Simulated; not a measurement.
**SiGe2H (quartet): CAM-B3LYP, wB97M-V, B2PLYP, RPA-PBE over vertical spin and charge gaps and displaced geometries, cc-pVDZ**

Aim: run SiGe2H (quartet) with these functionals over vertical spin and charge gaps and displaced geometries, and hold them against the top wave-function level at the same points.

Program: an electronic-structure code, Gaussian basis. Level of theory: cc-pVDZ, all electrons in the functionals, frozen cores in the correlation of double hybrids and RPA. These are calculated values, not measurements.

The runs, in order: CAM-B3LYP, wB97M-V, B2PLYP, RPA-PBE, at charge 0, quartet; charge 0, doublet; charge 0, sextet; charge 1, triplet; charge 1, quintet; displaced geometry v1; displaced geometry v2 (not every functional at every point).

27 further runs of the same task are left out: 13 that didn't finish, 14 set aside as unsound or not needed. Runs told in other sessions of the task aren't counted.

## Step 1: The system

The geometry is a PBE0/def2-TZVP stationary point (not a proven minimum). No spin-orbit coupling is included. The filled d shell of Ge may be among the frozen orbitals whatever the setting's name suggests.

4 atoms, charge 0, spin multiplicity 4.

Atoms are counted from 1 here; the program's logs count them from 0.

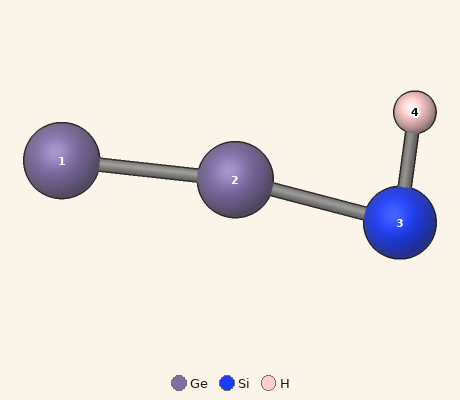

The structure; germanium purple, silicon blue, hydrogen pink; atoms are numbered from 1 in the order of the file.

No dispersion term is added; wB97M-V holds VV10 nonlocal correlation.

The geometry shown and the zero of energy belong to the point charge 0, quartet. The yardstick, UCCSD(T), and other wave-function levels (R restricted, U unrestricted, valence and pair active spaces) come from earlier runs.

## Step 2: CAM-B3LYP, charge 0, quartet

Input file in.yaml:

```yaml
crystal:
  periodic: [false, false, false]
  atoms:
    - {symbol: Ge, position_ang: [-0.000015, -0.338275, 2.950562]}
    - {symbol: Ge, position_ang: [-0.000058, -0.237035, 0.556558]}
    - {symbol: Si, position_ang: [-0.000003, -0.479908, -1.765641]}
    - {symbol: H, position_ang: [0.000075, 1.055218, -1.741479]}
basis:
  gaussian: {orbitals: cc-pVDZ}
magnetization: {spin_polarized: true, initial_magnetization: 3}
hamiltonian: {xc: {name: CAM-B3LYP}}
```

Run with:

```bash
$ dft run in.yaml --threads 1 --pin off --events-out ev --progress --plain --max-ram 2393MiB
```

Standard output, shortened:

```text
Functional definition: CAM-B3LYP
  name "CAM-B3LYP"
  cite "Yanai, Tew & Handy, Chem. Phys. Lett. 393, 51 (2004) doi:10.1016/j.cplett.2004.06.011"
  cite "Iikura, Tsuneda, Yanai & Hirao, J. Chem. Phys. 115, 3540 (2001) doi:10.1063/1.1383587"
  cite "Becke, Phys. Rev. A 38, 3098 (1988) doi:10.1103/PhysRevA.38.3098"
  cite "Lee, Yang & Parr, Phys. Rev. B 37, 785 (1988) doi:10.1103/PhysRevB.37.785"
  cite "Vosko, Wilk & Nusair, Can. J. Phys. 58, 1200 (1980) doi:10.1139/p80-159"
[...]
  # Exact exchange under (alpha + beta erf(omega r))/r, Becke's under what is left of 1/r.
[...]
886 factors; integrals over basis functions are off by at most 1.3e-3 eV
245 factors; integrals over basis functions are off by at most 1.2e-5 eV
[...]
mean field -120931.72121937 eV, -4444.1587843471 hartree, gradient 4.5e-5 eV, S^2 3.756579; 4 other end points of the search recorded, 0 dependent functions left out
reference -120931.72133253 eV, -4444.1587885058 hartree; 41, 38 occupied and 36, 39 virtual orbitals, 886 factors
Total energy: -120931.72133253 eV, -4444.1587885058 hartree
```

Wall time 12 s (1 thread of Arm Neoverse V1, shared host); peak memory 0.29 GiB.

From the report: ⟨S²⟩ of the determinant 3.757 (pure quartet: 3.75).

## Step 3: CAM-B3LYP, charge 1, triplet

in.yaml: that of step 2 with these lines changed.

```diff
@@ -9,3 +9,4 @@
   gaussian: {orbitals: cc-pVDZ}
-magnetization: {spin_polarized: true, initial_magnetization: 3}
+total_charge: 1
+magnetization: {spin_polarized: true, initial_magnetization: 2}
 hamiltonian: {xc: {name: CAM-B3LYP}}
```

Launched as before.

Standard output, shortened:

```text
Functional definition: CAM-B3LYP
  name "CAM-B3LYP"
  cite "Yanai, Tew & Handy, Chem. Phys. Lett. 393, 51 (2004) doi:10.1016/j.cplett.2004.06.011"
  cite "Iikura, Tsuneda, Yanai & Hirao, J. Chem. Phys. 115, 3540 (2001) doi:10.1063/1.1383587"
  cite "Becke, Phys. Rev. A 38, 3098 (1988) doi:10.1103/PhysRevA.38.3098"
  cite "Lee, Yang & Parr, Phys. Rev. B 37, 785 (1988) doi:10.1103/PhysRevB.37.785"
[...]
886 factors; integrals over basis functions are off by at most 1.3e-3 eV
245 factors; integrals over basis functions are off by at most 1.2e-5 eV
[...]
mean field -120924.87047537 eV, -4443.9070241487 hartree, gradient 1.9e-5 eV, S^2 2.004055; 6 other end points of the search recorded, 0 dependent functions left out
reference -120924.87058474 eV, -4443.9070281681 hartree; 40, 38 occupied and 37, 39 virtual orbitals, 886 factors
Total energy: -120924.87058474 eV, -4443.9070281681 hartree
```

Wall time 15 s (1 thread of Arm Neoverse V1, shared host); peak memory 0.29 GiB.

From the report: ⟨S²⟩ of the determinant 2.004 (pure triplet: 2.00).

From charge 0, quartet: +158.0 kcal/mol.

## Step 4: CAM-B3LYP, displaced geometry v1

Input file in.yaml:

```yaml
crystal:
  periodic: [false, false, false]
  atoms:
    - {symbol: Ge, position_ang: [0.002322, -0.340120, 2.972783]}
    - {symbol: Ge, position_ang: [0.001446, -0.255022, 0.567626]}
    - {symbol: Si, position_ang: [0.049465, -0.438585, -1.797186]}
    - {symbol: H, position_ang: [-0.053234, 1.033727, -1.743222]}
basis:
  gaussian: {orbitals: cc-pVDZ}
magnetization: {spin_polarized: true, initial_magnetization: 3}
hamiltonian: {xc: {name: CAM-B3LYP}}
```

The command is unchanged.

Standard output, shortened:

```text
Functional definition: CAM-B3LYP
  name "CAM-B3LYP"
  cite "Yanai, Tew & Handy, Chem. Phys. Lett. 393, 51 (2004) doi:10.1016/j.cplett.2004.06.011"
  cite "Iikura, Tsuneda, Yanai & Hirao, J. Chem. Phys. 115, 3540 (2001) doi:10.1063/1.1383587"
  cite "Becke, Phys. Rev. A 38, 3098 (1988) doi:10.1103/PhysRevA.38.3098"
  cite "Lee, Yang & Parr, Phys. Rev. B 37, 785 (1988) doi:10.1103/PhysRevB.37.785"
[...]
886 factors; integrals over basis functions are off by at most 1.2e-3 eV
245 factors; integrals over basis functions are off by at most 1.2e-5 eV
[...]
mean field -120931.68515709 eV, -4444.1574590827 hartree, gradient 4.0e-5 eV, S^2 3.756416; 6 other end points of the search recorded, 0 dependent functions left out
reference -120931.68527054 eV, -4444.1574632519 hartree; 41, 38 occupied and 36, 39 virtual orbitals, 886 factors
Total energy: -120931.68527054 eV, -4444.1574632519 hartree
```

Wall time 13 s (1 thread of Arm Neoverse V1, shared host); peak memory 0.29 GiB.

From the report: ⟨S²⟩ of the determinant 3.756 (pure quartet: 3.75).

From charge 0, quartet: +0.8 kcal/mol.

## Step 5: wB97M-V, charge 0, quartet

Input file in.yaml:

```yaml
crystal:
  periodic: [false, false, false]
  atoms:
    - {symbol: Ge, position_ang: [-0.000015, -0.338275, 2.950562]}
    - {symbol: Ge, position_ang: [-0.000058, -0.237035, 0.556558]}
    - {symbol: Si, position_ang: [-0.000003, -0.479908, -1.765641]}
    - {symbol: H, position_ang: [0.000075, 1.055218, -1.741479]}
basis:
  gaussian: {orbitals: cc-pVDZ}
magnetization: {spin_polarized: true, initial_magnetization: 3}
hamiltonian: {xc: {name: wB97M-V}}
output: {orbitals: {seedname: orbitals}}
```

Same command.

Standard output, shortened:

```text
Functional definition: wB97M-V
  name "wB97M-V"
  cite "Mardirossian & Head-Gordon, J. Chem. Phys. 144, 214110 (2016) doi:10.1063/1.4952647"
  cite "Becke, J. Chem. Phys. 107, 8554 (1997) doi:10.1063/1.475007"
  cite "Vydrov & Van Voorhis, J. Chem. Phys. 133, 244103 (2010) doi:10.1063/1.3521275"
  # Of w^i u^j: cxij and so on, Table III.
[...]
  gx(w, u) = 1 - cx + cx01*u + cx10*w
[...]
886 factors; integrals over basis functions are off by at most 1.3e-3 eV
242 factors; integrals over basis functions are off by at most 6.8e-6 eV
[...]
mean field -120918.55807722 eV, -4443.6750477955 hartree, gradient 7.1e-6 eV, S^2 3.755229; 6 other end points of the search recorded, 0 dependent functions left out
reference -120918.55811195 eV, -4443.6750490717 hartree; 41, 38 occupied and 36, 39 virtual orbitals, 886 factors
Total energy: -120918.55811195 eV, -4443.6750490717 hartree
```

It took 55 s on 1 thread of Arm Neoverse V1, shared host; peak memory 0.41 GiB.

From the report: ⟨S²⟩ of the determinant 3.755 (pure quartet: 3.75).

## Step 6: wB97M-V, charge 0, doublet

in.yaml: that of step 5 with these lines changed.

```diff
@@ -9,4 +9,4 @@
   gaussian: {orbitals: cc-pVDZ}
-magnetization: {spin_polarized: true, initial_magnetization: 3}
+magnetization: {spin_polarized: true, initial_magnetization: 1}
 hamiltonian: {xc: {name: wB97M-V}}
-output: {orbitals: {seedname: orbitals}}
+output: {forces: true, orbitals: {seedname: orbitals}}
```

Same command.

Standard output:

```text
Functional definition: wB97M-V
  name "wB97M-V"
  cite "Mardirossian & Head-Gordon, J. Chem. Phys. 144, 214110 (2016) doi:10.1063/1.4952647"
  cite "Becke, J. Chem. Phys. 107, 8554 (1997) doi:10.1063/1.475007"
  cite "Vydrov & Van Voorhis, J. Chem. Phys. 133, 244103 (2010) doi:10.1063/1.3521275"
  # Of w^i u^j: cxij and so on, Table III.
  parameter omega = 0.3/bohr
  parameter cx = 0.15
  parameter cx01 = 1.007
  parameter cx10 = 0.259
  parameter css00 = 0.443
  parameter css04 = -1.437
  parameter css10 = -4.535
  parameter css20 = -3.390
  parameter css43 = 4.278
  parameter cos00 = 1.000
  parameter cos10 = 1.358
  parameter cos20 = 2.924
  parameter cos21 = -8.812
  parameter cos60 = -1.390
  parameter cos61 = 9.142
  parameter b = 6.0
  parameter c = 0.01
  gx(w, u) = 1 - cx + cx01*u + cx10*w
  gss(w, u) = css00 + css04*u^4 + css10*w + css20*w^2 + css43*w^4*u^3
  gos(w, u) = cos00 + cos10*w + (cos20 + cos21*u)*w^2 + (cos60 + cos61*u)*w^6
  exchange = spin_sum(e_x_unif_sr(omega)*gx(b97_w, b97_u_x)) + cx*exact_x_sr(omega) + exact_x_lr(omega)
  correlation = spin_sum(e_c_pw_mod_same_spin*gss(b97_w, b97_u_same))
      + integral(e_c_pw_mod_opposite_spin*gos(b97_w_opposite, b97_u_opposite)) + vv10(b, c)
886 factors; integrals over basis functions are off by at most 1.3e-3 eV
242 factors; integrals over basis functions are off by at most 6.8e-6 eV
mean field evaluation 1: about -120918.1964 eV, gradient 8.2e0 eV
mean field evaluation 2: about -120917.9904 eV, gradient 1.1e1 eV
mean field evaluation 4: about -120919.1383 eV, gradient 5.8e-1 eV
mean field evaluation 8: about -120919.1804 eV, gradient 1.8e-1 eV
mean field evaluation 16: about -120919.2018 eV, gradient 1.6e-1 eV
mean field evaluation 32: about -120919.2058 eV, gradient 3.4e-1 eV
mean field evaluation 64: about -120918.5584 eV, gradient 8.8e-1 eV
mean field -120919.22015036 eV, -4443.6993785344 hartree, gradient 1.3e-5 eV, S^2 1.038616; 9 other end points of the search recorded, 0 dependent functions left out
the calculation of the forces begins
reference -120919.22018556 eV, -4443.6993798280 hartree; 40, 39 occupied and 37, 38 virtual orbitals, 886 factors
Total energy: -120919.22018556 eV, -4443.6993798280 hartree
Atom 0 at    -0.000015    -0.338275     2.950562 Å, force    -0.000019     0.075854    -1.151563 eV/Å
Atom 1 at    -0.000058    -0.237035     0.556558 Å, force     0.000030    -0.146873     0.592936 eV/Å
Atom 2 at    -0.000003    -0.479908    -1.765641 Å, force    -0.000020    -0.048682     0.533445 eV/Å
Atom 3 at     0.000075     1.055218    -1.741479 Å, force     0.000008     0.119701     0.025182 eV/Å
Dipole moment:     0.000004     0.021641     0.133877 e Å
```

It took 1.9 min on 1 thread of Arm Neoverse V1, shared host; peak memory 0.45 GiB.

From the report: ⟨S²⟩ of the determinant 1.039 (pure doublet: 0.75).

From charge 0, quartet: -15.3 kcal/mol.

## Step 7: wB97M-V, charge 0, sextet

in.yaml: that of step 6 with these lines changed.

```diff
@@ -9,3 +9,3 @@
   gaussian: {orbitals: cc-pVDZ}
-magnetization: {spin_polarized: true, initial_magnetization: 1}
+magnetization: {spin_polarized: true, initial_magnetization: 5}
 hamiltonian: {xc: {name: wB97M-V}}
```

Same command.

Standard output:

```text
Functional definition: wB97M-V
  name "wB97M-V"
  cite "Mardirossian & Head-Gordon, J. Chem. Phys. 144, 214110 (2016) doi:10.1063/1.4952647"
  cite "Becke, J. Chem. Phys. 107, 8554 (1997) doi:10.1063/1.475007"
  cite "Vydrov & Van Voorhis, J. Chem. Phys. 133, 244103 (2010) doi:10.1063/1.3521275"
  # Of w^i u^j: cxij and so on, Table III.
  parameter omega = 0.3/bohr
  parameter cx = 0.15
  parameter cx01 = 1.007
  parameter cx10 = 0.259
  parameter css00 = 0.443
  parameter css04 = -1.437
  parameter css10 = -4.535
  parameter css20 = -3.390
  parameter css43 = 4.278
  parameter cos00 = 1.000
  parameter cos10 = 1.358
  parameter cos20 = 2.924
  parameter cos21 = -8.812
  parameter cos60 = -1.390
  parameter cos61 = 9.142
  parameter b = 6.0
  parameter c = 0.01
  gx(w, u) = 1 - cx + cx01*u + cx10*w
  gss(w, u) = css00 + css04*u^4 + css10*w + css20*w^2 + css43*w^4*u^3
  gos(w, u) = cos00 + cos10*w + (cos20 + cos21*u)*w^2 + (cos60 + cos61*u)*w^6
  exchange = spin_sum(e_x_unif_sr(omega)*gx(b97_w, b97_u_x)) + cx*exact_x_sr(omega) + exact_x_lr(omega)
  correlation = spin_sum(e_c_pw_mod_same_spin*gss(b97_w, b97_u_same))
      + integral(e_c_pw_mod_opposite_spin*gos(b97_w_opposite, b97_u_opposite)) + vv10(b, c)
886 factors; integrals over basis functions are off by at most 1.3e-3 eV
242 factors; integrals over basis functions are off by at most 6.8e-6 eV
mean field evaluation 1: about -120915.8166 eV, gradient 5.7e0 eV
mean field evaluation 2: about -120916.1652 eV, gradient 2.3e0 eV
mean field evaluation 4: about -120916.2440 eV, gradient 3.8e-1 eV
mean field evaluation 8: about -120916.2701 eV, gradient 1.1e-1 eV
mean field evaluation 16: about -120916.2719 eV, gradient 9.4e-3 eV
mean field evaluation 32: about -120916.2719 eV, gradient 5.2e-5 eV
mean field -120916.27187696 eV, -4443.5910314853 hartree, gradient 7.1e-6 eV, S^2 8.763896; 6 other end points of the search recorded, 0 dependent functions left out
the calculation of the forces begins
reference -120916.27191122 eV, -4443.5910327444 hartree; 42, 37 occupied and 35, 40 virtual orbitals, 886 factors
Total energy: -120916.27191122 eV, -4443.5910327444 hartree
Atom 0 at    -0.000015    -0.338275     2.950562 Å, force     0.000011    -0.382196     1.522992 eV/Å
Atom 1 at    -0.000058    -0.237035     0.556558 Å, force    -0.000032     0.553938    -0.521129 eV/Å
Atom 2 at    -0.000003    -0.479908    -1.765641 Å, force     0.000034    -0.154131    -0.607290 eV/Å
Atom 3 at     0.000075     1.055218    -1.741479 Å, force    -0.000014    -0.017612    -0.394573 eV/Å
Dipole moment:    -0.000003    -0.011787    -0.103377 e Å
```

Run time: 60 s. Hardware: 1 thread of Arm Neoverse V1, shared host; peak memory 0.42 GiB.

From the report: ⟨S²⟩ of the determinant 8.764 (pure sextet: 8.75).

From charge 0, quartet: +52.7 kcal/mol.

## Step 8: wB97M-V, charge 1, triplet

in.yaml: that of step 7 with these lines changed.

```diff
@@ -9,3 +9,4 @@
   gaussian: {orbitals: cc-pVDZ}
-magnetization: {spin_polarized: true, initial_magnetization: 5}
+total_charge: 1
+magnetization: {spin_polarized: true, initial_magnetization: 2}
 hamiltonian: {xc: {name: wB97M-V}}
```

Launched as before.

Standard output:

```text
Functional definition: wB97M-V
  name "wB97M-V"
  cite "Mardirossian & Head-Gordon, J. Chem. Phys. 144, 214110 (2016) doi:10.1063/1.4952647"
  cite "Becke, J. Chem. Phys. 107, 8554 (1997) doi:10.1063/1.475007"
  cite "Vydrov & Van Voorhis, J. Chem. Phys. 133, 244103 (2010) doi:10.1063/1.3521275"
  # Of w^i u^j: cxij and so on, Table III.
  parameter omega = 0.3/bohr
  parameter cx = 0.15
  parameter cx01 = 1.007
  parameter cx10 = 0.259
  parameter css00 = 0.443
  parameter css04 = -1.437
  parameter css10 = -4.535
  parameter css20 = -3.390
  parameter css43 = 4.278
  parameter cos00 = 1.000
  parameter cos10 = 1.358
  parameter cos20 = 2.924
  parameter cos21 = -8.812
  parameter cos60 = -1.390
  parameter cos61 = 9.142
  parameter b = 6.0
  parameter c = 0.01
  gx(w, u) = 1 - cx + cx01*u + cx10*w
  gss(w, u) = css00 + css04*u^4 + css10*w + css20*w^2 + css43*w^4*u^3
  gos(w, u) = cos00 + cos10*w + (cos20 + cos21*u)*w^2 + (cos60 + cos61*u)*w^6
  exchange = spin_sum(e_x_unif_sr(omega)*gx(b97_w, b97_u_x)) + cx*exact_x_sr(omega) + exact_x_lr(omega)
  correlation = spin_sum(e_c_pw_mod_same_spin*gss(b97_w, b97_u_same))
      + integral(e_c_pw_mod_opposite_spin*gos(b97_w_opposite, b97_u_opposite)) + vv10(b, c)
886 factors; integrals over basis functions are off by at most 1.3e-3 eV
242 factors; integrals over basis functions are off by at most 6.8e-6 eV
mean field evaluation 1: about -120910.4385 eV, gradient 1.0e1 eV
mean field evaluation 2: about -120910.9609 eV, gradient 9.1e0 eV
mean field evaluation 4: about -120911.7884 eV, gradient 6.4e-1 eV
mean field evaluation 8: about -120911.8299 eV, gradient 1.3e-1 eV
mean field evaluation 16: about -120911.8314 eV, gradient 2.7e-3 eV
mean field evaluation 32: about -120911.2574 eV, gradient 2.5e0 eV
mean field -120911.83137032 eV, -4443.4278458763 hartree, gradient 1.6e-5 eV, S^2 2.003987; 6 other end points of the search recorded, 0 dependent functions left out
the calculation of the forces begins
reference -120911.83140723 eV, -4443.4278472329 hartree; 40, 38 occupied and 37, 39 virtual orbitals, 886 factors
Total energy: -120911.83140723 eV, -4443.4278472329 hartree
Atom 0 at    -0.000015    -0.338275     2.950562 Å, force    -0.000005     0.012678    -0.070247 eV/Å
Atom 1 at    -0.000058    -0.237035     0.556558 Å, force    -0.000008     0.089228     0.863664 eV/Å
Atom 2 at    -0.000003    -0.479908    -1.765641 Å, force     0.000015    -0.105077    -0.837234 eV/Å
Atom 3 at     0.000075     1.055218    -1.741479 Å, force    -0.000001     0.003170     0.043818 eV/Å
Dipole moment:     0.000008    -0.002470    -0.255648 e Å
```

It took 48 s on 1 thread of Arm Neoverse V1, shared host; peak memory 0.41 GiB.

From the report: ⟨S²⟩ of the determinant 2.004 (pure triplet: 2.00).

From charge 0, quartet: +155.1 kcal/mol.

(Part 1 of 3 ends here.)
